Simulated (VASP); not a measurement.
Single-point calculation of SnSe₂

System: SnSe₂ (slab, 3 atoms in the cell).
Method: Kohn-Sham DFT of a periodic cell, PBE, VASP PAW PBE potentials, recommended, no spin polarisation (VASP 6.6.1).

The structure derives from an entry of the Crystallography Open Database. It belongs to a series of runs on one base structure; here: grid = ENCUT=460 k=5x5x1 vacuum=10 LDIPOL=True ISMEAR=0 SIGMA=0.05 EDIFF=1e-07.

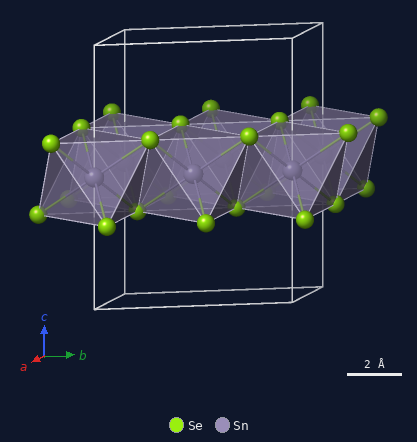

**Figure 1.** The input geometry (polyhedral view of the 1 × 2 repeat of the cell, with the vacuum cut short, seen slightly off an axis; polyhedra are completed across the faces of the cell).

### Results in brief

- outcome: converged
- electrons treated: 26
- free energy: −11.7411 eV
- Fermi energy: −1.086 eV
- gap on the k-point mesh: 1.18 eV
- largest force (length of the vector): 0.859 eV/Å
- hardware: 1 thread of Intel Xeon (Granite Rapids), 64 GiB of memory available, shared host
- wall time: 15 s
- peak memory: 0.24 GiB

### Notes

Settings chosen away from the usual ones: grid = ENCUT=460 k=5x5x1 vacuum=10 LDIPOL=True ISMEAR=0 SIGMA=0.05 EDIFF=1e-07. The settings depart from the standard set-up of this series, which can bear on the numbers.

### INCAR
```
SYSTEM = SnSe2
PREC = Accurate
ENCUT = 460
EDIFF = 1E-7
ISMEAR = 0
SIGMA = 0.05
LREAL = .FALSE.
LASPH = .TRUE.
NELM = 120
ALGO = Normal
ISIF = 2
LWAVE = .FALSE.
LCHARG = .FALSE.
LDIPOL = .TRUE.
IDIPOL = 3
DIPOL = 0.5 0.5 0.500
GGA = PE
NBANDS = 24
LVHAR = .TRUE.
LVACPOTAV = .TRUE.
```

### KPOINTS
```
regular mesh
0
G
  5 5 1
  0 0 0
```

### POSCAR
```
SnSe2
1.0
    3.8110000000      0.0000000000      0.0000000000
   -1.9055000000      3.3004228100      0.0000000000
    0.0000000000      0.0000000000     13.0557280000
Se Sn
2 1
Direct
    0.6666666667      0.3333333333      0.3829736649
    0.3333333333      0.6666666667      0.6170263351
    0.0000000000      0.0000000000      0.5000000000
```

Command:
```bash
cat potpaw_PBE.64/Se/POTCAR potpaw_PBE.64/Sn_d/POTCAR > POTCAR
mpirun -np 1 vasp_std > vasp.out
```

### OSZICAR
```
N       E                     dE             d eps       ncg     rms          rms(c)
DAV:   1     0.199719050980E+03    0.19972E+03   -0.10402E+04   248   0.890E+02
DAV:   2     0.108095461447E+02   -0.18891E+03   -0.18210E+03   288   0.260E+02
DAV:   3    -0.112973275828E+02   -0.22107E+02   -0.21992E+02   320   0.926E+01
DAV:   4    -0.120218495742E+02   -0.72452E+00   -0.72435E+00   256   0.193E+01
DAV:   5    -0.120434291581E+02   -0.21580E-01   -0.21579E-01   344   0.321E+00    0.518E+00
DAV:   6    -0.117663265878E+02    0.27710E+00   -0.47009E-01   352   0.642E+00    0.334E+00
DAV:   7    -0.117436883476E+02    0.22638E-01   -0.22136E-01   312   0.264E+00    0.693E-01
DAV:   8    -0.117405850698E+02    0.31033E-02   -0.22577E-02   336   0.138E+00    0.303E-01
DAV:   9    -0.117409249232E+02   -0.33985E-03   -0.23425E-03   264   0.285E-01    0.802E-02
DAV:  10    -0.117409176502E+02    0.72730E-05   -0.11234E-04   304   0.738E-02    0.321E-02
DAV:  11    -0.117409311668E+02   -0.13517E-04   -0.95180E-05   248   0.413E-02    0.140E-02
DAV:  12    -0.117409577212E+02   -0.26554E-04   -0.33051E-06   264   0.964E-03    0.974E-03
DAV:  13    -0.117410827501E+02   -0.12503E-03   -0.23530E-05   256   0.148E-02    0.828E-03
DAV:  14    -0.117411119757E+02   -0.29226E-04   -0.17463E-06   264   0.560E-03    0.427E-03
DAV:  15    -0.117411281422E+02   -0.16166E-04   -0.93231E-07   264   0.560E-03    0.181E-03
DAV:  16    -0.117411292434E+02   -0.11012E-05   -0.43892E-08   264   0.138E-03    0.491E-04
DAV:  17    -0.117411305114E+02   -0.12680E-05   -0.50532E-08   224   0.103E-03    0.379E-04
DAV:  18    -0.117411305808E+02   -0.69304E-07   -0.43963E-09   248   0.284E-04
   1 F= -.11741131E+02 E0= -.11741131E+02  d E =-.821438E-15
```

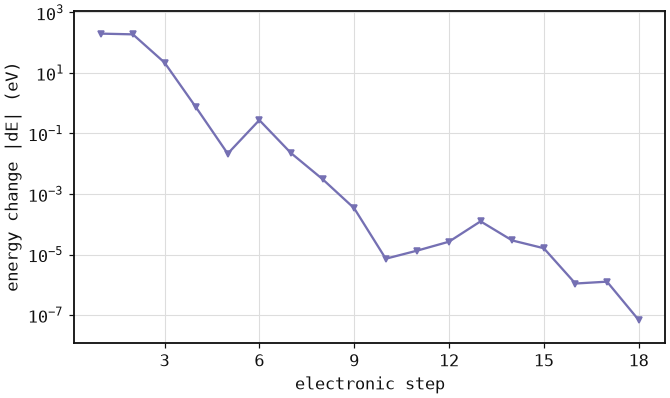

**Figure 2.** Convergence of the self-consistent field: energy change |dE| against the electronic step. It takes 18 electronic steps. The density is held fixed in the first few steps, and dE rises again when its update begins.

### Parts of OUTCAR
```
SYSTEM = SnSe2
   PREC = Accurate
   ENCUT = 460
   EDIFF = 1E-7
   ISMEAR = 0
   LREAL = .FALSE.
   LASPH = .TRUE.
   NELM = 120
   ISIF = 2
   GGA = PE

 Found      5 irreducible k-points:

 Following reciprocal coordinates:
            Coordinates               Weight
  0.000000  0.000000  0.000000      1.000000
  0.200000 -0.000000  0.000000      6.000000
  0.400000  0.000000  0.000000      6.000000
  0.200000  0.200000  0.000000      6.000000
  0.400000  0.200000  0.000000      6.000000
   k-points           NKPTS =      5   k-points in BZ     NKDIM =      5   number of bands    NBANDS=     24
   number of dos      NEDOS =    301   number of ions     NIONS =      3
   total plane-waves  NPLWV =  75264
   dimension x,y,z NGX =    28 NGY =   28 NGZ =   96
   dimension x,y,z NGXF=    56 NGYF=   56 NGZF=  192
   ions per type =               2   1
   NGX,Y,Z   is equivalent  to a cutoff of  12.21, 12.21, 12.22 a.u.
   NGXF,Y,Z  is equivalent  to a cutoff of  24.43, 24.43, 24.45 a.u.
 SYSTEM =  SnSe2
   PREC   = accura    normal or accurate (medium, high low for compatibility)
   ISTART =      0    job   : 0-new  1-cont  2-samecut
   ICHARG =      2    charge: 1-file 2-atom 10-const
   ISPIN  =      1    spin polarized calculation?
   LNONCOLLINEAR =      F non collinear calculations
   LSORBIT =      F    spin-orbit coupling
   LASPH  =      T    aspherical Exc in radial PAW
   ENCUT  =  460.0 eV  33.81 Ry    5.81 a.u.   6.66  6.66 22.83*2*pi/ulx,y,z
   NELM   =    120;   NELMIN=  2; NELMDL= -5     # of ELM steps
   EDIFF  = 0.1E-06   stopping-criterion for ELM
   LREAL  =      F    real-space projection
   EDIFFG = 0.1E-05   stopping-criterion for IOM
   NSW    =      0    number of steps for IOM
   IBRION =     -1    ionic relax: 0-MD 1-quasi-New 2-CG
   NFREE  =      0    steps in history (QN), initial steepest desc. (CG)
   ISIF   =      2    stress and relaxation
   ISYM   =      2    0-nonsym 1-usesym 2-fastsym
   POTIM  = 0.5000    time-step for ionic-motion
   TEBEG  =    0.0;   TEEND  =   0.0 temperature during run
   PSTRESS=    0.0 pullay stress
   NELECT =      26.0000    total number of electrons
   NUPDOWN=      -1.0000    fix difference up-down
   EMIN   =  10.00;   EMAX   =-10.00  energy-range for DOS
   EFERMI =   0.00;   METHOD = LEGACY
   ISMEAR =     0;   SIGMA  =   0.05  broadening in eV -4-tet -1-fermi 0-gaus
   EFERMI_NEDOS =   21; number of points for ismear=-14 and -15
   IALGO  =     38    algorithm
   IMIX   =      4    mixing-type and parameters
     AMIX     =   0.40;   BMIX     =  1.00
     AMIX_MAG =   1.60;   BMIX_MAG =  1.00
  volume/ion in A,a.u.               =      54.74       369.39
  Fermi-wavevector in a.u.,A,eV,Ry     =   0.885651  1.673638 10.672112  0.784378
  Thomas-Fermi vector in A             =   2.006713
   LORBIT       =      0    0 simple, 1 ext, 2 COOP (PROOUT), +10 PAW based schemes
   GGA     = PE    functional components
   LHFCALC =     F    Hartree Fock is set to
   AEXX    =    0.0000 exact exchange contribution
   IVDW    =     0    specifies the selected vdW correction
   LEPSILON=     F    determine dielectric tensor
   LRPA    =     F    only Hartree local field effects (RPA)
 non-spin polarized calculation
 Gauss-broadening in eV      SIGMA  =   0.05
  energy-cutoff  :      460.00
  volume of cell :      164.21
 maximum number of plane-waves:      3705
 NGX is ok and might be reduce to    28
   NGX = 13   NGY = 13   NGZ = 45

 dipolmoment           0.000000      0.000000     -0.000000 electrons x Angstroem

 number of electron      26.0000002 magnetization

 dipolmoment           0.000000      0.000000      0.000000 electrons x Angstroem

 Free energy of the ion-electron system (eV)
  ---------------------------------------------------
  ext. energy  EPLUGINS =         0.00000000
  ---------------------------------------------------
  free energy    TOTEN  =       -11.74113058 eV

  energy without entropy =      -11.74113058  energy(sigma->0) =      -11.74113058

 E-fermi :  -1.0860     XC(G=0):  -5.1617     alpha+bet : -4.8160

 val. band max:       -1.3586900452   @ k =   0.2000  -0.0000   0.0000
 cond. band min:      -0.1811269591   @ k =   0.4000   0.0000   0.0000
 fundamental gap:      1.1775630861
 Fermi energy:        -1.0860168805

 k-point     1 :       0.0000    0.0000    0.0000
  band No.  band energies     occupation
      1     -22.4643      2.00000
      2     -22.4643      2.00000
      3     -22.4267      2.00000
      4     -22.4115      2.00000
      5     -22.4115      2.00000
      6     -15.0602      2.00000
      7     -13.5200      2.00000
      8      -6.7334      2.00000
      9      -2.2884      2.00000
     10      -1.8902      2.00000
     11      -1.8902      2.00000
     12      -1.4564      2.00000
     13      -1.4564      2.00000
     14       0.4186      0.00000
     15       1.7506      0.00000
     16       3.3476      0.00000
     17       3.3477      0.00000
     18       4.1258      0.00000
     19       4.8999      0.00000
     20       6.7674      0.00000
     21       7.5247      0.00000
     22       7.5247      0.00000
     23       7.8119      0.00000
     24       8.9229      0.00000

 k-point     2 :       0.2000   -0.0000    0.0000
  band No.  band energies     occupation
      1     -22.4839      2.00000
      2     -22.4533      2.00000
      3     -22.4219      2.00000
      4     -22.4126      2.00000
      5     -22.4072      2.00000
      6     -14.6692      2.00000
      7     -13.2637      2.00000
      8      -6.9773      2.00000
      9      -4.0471      2.00000
     10      -2.8584      2.00000
     11      -2.8004      2.00000
     12      -2.1044      2.00000
     13      -1.3587      2.00000
     14       0.9995      0.00000
     15       2.7332      0.00000
     16       4.0391      0.00000
     17       4.1695      0.00000
     18       4.7730      0.00000
     19       5.2523      0.00000
     20       6.1012      0.00000
     21       7.4654      0.00000
     22       7.7235      0.00000
     23       8.0867      0.00000
     24       8.2413      0.00000

 k-point     3 :       0.4000    0.0000    0.0000
  band No.  band energies     occupation
      1     -22.5190      2.00000
      2     -22.4455      2.00000
      3     -22.4325      2.00000
      4     -22.3926      2.00000
      5     -22.3899      2.00000
      6     -13.7206      2.00000
      7     -12.9234      2.00000
      8      -8.1622      2.00000
      9      -5.6107      2.00000
     10      -3.6348      2.00000
     11      -3.5981      2.00000
     12      -1.9162      2.00000
     13      -1.5902      2.00000
     14      -0.1811      0.00000
     15       2.9467      0.00000
     16       4.2196      0.00000
     17       4.7607      0.00000
     18       4.9761      0.00000
     19       6.0905      0.00000
     20       7.2526      0.00000
     21       8.3894      0.00000
     22       8.4405      0.00000
     23       9.2997      0.00000
     24       9.8673      0.00000

 k-point     4 :       0.2000    0.2000    0.0000
  band No.  band energies     occupation
      1     -22.5003      2.00000
      2     -22.4567      2.00000
      3     -22.4216      2.00000
      4     -22.4105      2.00000
      5     -22.3907      2.00000
      6     -13.9776      2.00000
      7     -12.9438      2.00000
      8      -7.7686      2.00000
      9      -5.0284      2.00000
     10      -4.4384      2.00000
     11      -3.1821      2.00000
     12      -2.4437      2.00000
     13      -1.6656      2.00000
     14       1.0272      0.00000
     15       3.5975      0.00000
     16       4.4105      0.00000
     17       4.6738      0.00000
     18       5.5068      0.00000
     19       5.8630      0.00000
     20       6.2933      0.00000
     21       6.9863      0.00000
     22       8.0211      0.00000
     23       8.8016      0.00000
     24       9.0244      0.00000

 k-point     5 :       0.4000    0.2000    0.0000
  band No.  band energies     occupation
      1     -22.5074      2.00000
      2     -22.4635      2.00000
      3     -22.4225      2.00000
      4     -22.3957      2.00000
      5     -22.3912      2.00000
      6     -13.2361      2.00000
      7     -12.9111      2.00000
      8      -8.5304      2.00000
      9      -5.5049      2.00000
     10      -4.7639      2.00000
     11      -4.0414      2.00000
     12      -2.2031      2.00000
     13      -1.8929      2.00000
     14       0.6625      0.00000
     15       4.1708      0.00000
     16       4.3118      0.00000
     17       4.9164      0.00000
     18       5.3915      0.00000
     19       7.4484      0.00000
     20       7.5037      0.00000
     21       7.7336      0.00000
     22       8.6024      0.00000
     23       8.8144      0.00000
     24       8.8718      0.00000

------------------------ aborting loop because EDIFF is reached ----------------------------------------

  FORCE on cell =-STRESS in cart. coord.  units (eV):
  Direction    XX          YY          ZZ          XY          YZ          ZX
  --------------------------------------------------------------------------------------
  -------------------------------------------------------------------------------------
  Total        2.2839225      2.2839225      2.6184930      0.0000000      0.0000000      0.0000000
  in kB       22.2834443     22.2834443     25.5477335      0.0000000      0.0000000      0.0000000
  external PRESSURE =      23.3715407 kB  Pullay stress =       0.0000000 kB

 VOLUME and BASIS-vectors are now :
 -----------------------------------------------------------------------------
  energy-cutoff  :      460.00
  volume of cell :      164.21
      direct lattice vectors                 reciprocal lattice vectors
     3.811000000  0.000000000  0.000000000     0.262398321  0.151495741  0.000000000
    -1.905500000  3.300422810  0.000000000     0.000000000  0.302991482  0.000000000
     0.000000000  0.000000000 13.055728000     0.000000000  0.000000000  0.076594733

 POSITION                                       TOTAL-FORCE (eV/Angst)
 -----------------------------------------------------------------------------------
      1.90550      1.10014      5.00000         0.000000     -0.000000     -0.859247
     -0.00000      2.20028      8.05573        -0.000000      0.000000      0.859247
      0.00000      0.00000      6.52786        -0.000000      0.000000      0.000000
 -----------------------------------------------------------------------------------
    total drift:                               -0.000000     -0.000000      0.000000

  FREE ENERGIE OF THE ION-ELECTRON SYSTEM (eV)
  ---------------------------------------------------
  free  energy   TOTEN  =       -11.7411305808 eV

  energy  without entropy=      -11.7411305808  energy(sigma->0) =      -11.74113058

 vacuum level on the upper side and lower side of the slab         4.743         4.743
```

### CONTCAR
```
SnSe2
   1.00000000000000
     3.8109999999999999    0.0000000000000000    0.0000000000000000
    -1.9055000000000000    3.3004228100000002    0.0000000000000000
     0.0000000000000000    0.0000000000000000   13.0557280000000002
  Se              Sn
     2     1
Direct
     0.6666666667000030    0.3333333332999970    0.3829736648999997
     0.3333333332999970    0.6666666667000030    0.6170263351000003
     0.0000000000000000    0.0000000000000000    0.5000000000000000

  0.00000000E+00  0.00000000E+00  0.00000000E+00
  0.00000000E+00  0.00000000E+00  0.00000000E+00
  0.00000000E+00  0.00000000E+00  0.00000000E+00
```
